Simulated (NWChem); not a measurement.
# C3H6O (propylene oxide) at M06-2X/def2-SVP

Aim: the vertical ionisation energy of C3H6O (propylene oxide) at M06-2X/def2-SVP, from 2 runs. 

Program for the calculation: NWChem 7.3.0.

**The experiment to reproduce.**

NIST CCCBDB quotes, for the gas: dipole moment 2.01 D.

The results are compared with them further down.

## 1. The molecule

C3H6O has 10 atoms, charge 0, and is taken as a singlet. As SMILES, `CC1CO1`. The shape is that of a PBE0-D4/def2-TZVP optimisation.

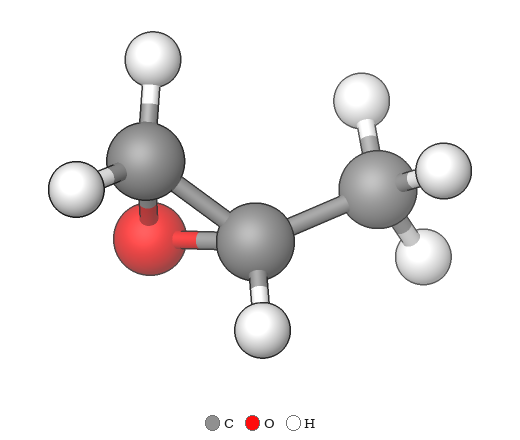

Viewed from a chosen angle; carbon grey, oxygen red, hydrogen white.

## 2. A single-point energy at M06-2X/def2-SVP

The input, c3h6o.nw:

```
start c3h6o
title "C3H6O M06-2X"
memory stack 880 mb heap 220 mb global 1100 mb
geometry noautosym nocenter noautoz
  C      0.210800     0.403200    -1.162600
  C      0.448800    -0.233800     0.169000
  C     -0.546800    -0.202400     1.234900
  O     -0.330600    -1.380700     0.475800
  H     -0.858600     0.462700    -1.372600
  H      0.629100     1.412900    -1.185300
  H      0.685000    -0.176600    -1.958300
  H      1.492600    -0.328400     0.468200
  H     -1.496300     0.297800     1.056000
  H     -0.234000    -0.254600     2.274900
end
basis spherical bse
  * library def2-SVP
end
dft
  xc m06-2x
  grid coarse
  convergence energy 1e-08
  iterations 100
  mulliken
  noprint "final vectors analysis"
end
task dft
```

Launch:

```
$ nwchem c3h6o.nw > c3h6o.out
```

What it wrote:

```text
[...]
          Wavefunction type:  closed shell.
          No. of atoms     :    10
          No. of electrons :    32
[...]
          Charge           :     0
          Spin multiplicity:     1
[...]
          AO basis - number of functions:    86
[...]
              XC Information
              --------------
                       M06-2X Method XC Functional
                     Hartree-Fock (Exact) Exchange  0.540
                        M06-2X Exchange Functional  1.000
                      M06-2X Correlation Potential  1.000
[...]
 d= 0,ls=0.0,diis     1   -192.8126329953 -3.18D+02  1.03D-02  4.24D-01     1.1
[...]
 d= 0,ls=0.0,diis     8   -192.8702031947 -7.74D-09  1.79D-06  5.30D-08     7.4
         Total DFT energy =     -192.870203194720
      One electron energy =     -508.852510279489
           Coulomb energy =      217.589837948987
    Exchange-Corr. energy =      -26.999022035295
 Nuclear repulsion energy =      125.391491171077
[...]
      Total Density - Mulliken Population Analysis
     ---------------------------------------------
    Atom       Charge   Shell Charges
 -----------   ------   -------------------------------------------------------
    1 C    6     5.99   1.99  0.88  0.11  2.13  0.86  0.03
    2 C    6     6.06   1.99  0.90  0.28  2.07  0.75  0.07
    3 C    6     5.88   1.99  0.89  0.17  2.07  0.69  0.06
    4 O    8     8.36   1.99  1.10  0.77  2.80  1.68  0.02
    5 H    1     0.96   0.74  0.20  0.02
    6 H    1     0.95   0.74  0.19  0.02
    7 H    1     0.94   0.74  0.18  0.02
    8 H    1     0.95   0.76  0.17  0.02
    9 H    1     0.95   0.75  0.18  0.02
   10 H    1     0.95   0.75  0.17  0.02
[...]
```

Wall time 8.1 s (1 thread of Intel Xeon Platinum 8488C (Sapphire Rapids), shared host); peak memory 0.11 GiB.

## 3. The doublet cation at the same level

The input, nw.xyz:

```xyz
10
C3H6O M06-2X
C      0.210800     0.403200    -1.162600
C      0.448800    -0.233800     0.169000
C     -0.546800    -0.202400     1.234900
O     -0.330600    -1.380700     0.475800
H     -0.858600     0.462700    -1.372600
H      0.629100     1.412900    -1.185300
H      0.685000    -0.176600    -1.958300
H      1.492600    -0.328400     0.468200
H     -1.496300     0.297800     1.056000
H     -0.234000    -0.254600     2.274900
```

The input, nw.nw:

```
start nw
title "C3H6O M06-2X"
memory 2200 mb
charge 1
geometry units angstrom noautosym nocenter noautoz
load format xyz nw.xyz
end
basis spherical bse
C library def2-SVP
O library def2-SVP
H library def2-SVP
end
dft
xc m06-2x
mult 2
grid coarse
convergence energy 1e-08
maxiter 100
mulliken
noprint "final vectors analysis"
end
task dft energy
```

Launch:

```
$ nwchem nw.nw > nw.out
```

What it wrote:

```text
[...]
          Wavefunction type:  spin polarized.
          No. of atoms     :    10
          No. of electrons :    31
[...]
          Charge           :     1
          Spin multiplicity:     2
[...]
          AO basis - number of functions:    86
[...]
              XC Information
              --------------
                       M06-2X Method XC Functional
                     Hartree-Fock (Exact) Exchange  0.540
                        M06-2X Exchange Functional  1.000
                      M06-2X Correlation Potential  1.000
[...]
 d= 0,ls=0.0,diis     1   -192.3328356637 -3.18D+02  8.09D-03  2.67D-01     1.5
[...]
 d= 0,ls=0.0,diis    21   -192.4888437083 -6.28D-09  2.42D-07  1.35D-09    27.5
[...]
         Total DFT energy =     -192.488843708342
      One electron energy =     -499.732847268487
           Coulomb energy =      208.478649899775
    Exchange-Corr. energy =      -26.626137510707
 Nuclear repulsion energy =      125.391491171077
[...]
      Total Density - Mulliken Population Analysis
     ---------------------------------------------
    Atom       Charge   Shell Charges
 -----------   ------   -------------------------------------------------------
    1 C    6     6.00   1.99  0.88  0.15  2.14  0.82  0.02
    2 C    6     6.12   1.99  0.94  0.30  2.06  0.76  0.07
    3 C    6     5.88   1.99  0.92  0.21  2.07  0.63  0.06
    4 O    8     7.94   1.99  1.17  0.72  2.69  1.34  0.02
    5 H    1     0.91   0.73  0.15  0.02
    6 H    1     0.85   0.71  0.11  0.02
    7 H    1     0.87   0.72  0.12  0.02
    8 H    1     0.81   0.71  0.08  0.02
    9 H    1     0.82   0.71  0.09  0.02
   10 H    1     0.81   0.71  0.08  0.02
[...]
      <S2> =      0.7542 (Exact =     0.7500)
[...]
```

It took 28 s on 1 thread of Intel Xeon Platinum 8488C (Sapphire Rapids), shared host; peak memory 0.11 GiB.

## 4. Summary of results

At M06-2X/def2-SVP:

| quantity | value |
| --- | --- |
| singlet C3H6O: total energy | -192.87020 Eh |
| singlet C3H6O: dipole moment | 2.04 D |
| doublet cation: total energy | -192.48884 Eh |
| doublet cation: ⟨S²⟩ | 0.754 |
| vertical ionisation energy (to the doublet cation) | 10.377 eV |

**Reading.** The vertical ionisation energy comes to 10.38 eV (1001 kJ/mol). Mulliken charges (singlet C3H6O) run from -0.36 on O4 to +0.12 on C3. At M06-2X/def2-SVP: The measured dipole moment is 2.01 D (NIST CCCBDB); the computed value is 0.03 D (1.3 %) too high. Mulliken charges (doublet cation) run from -0.12 on C2 to +0.19 on H8.
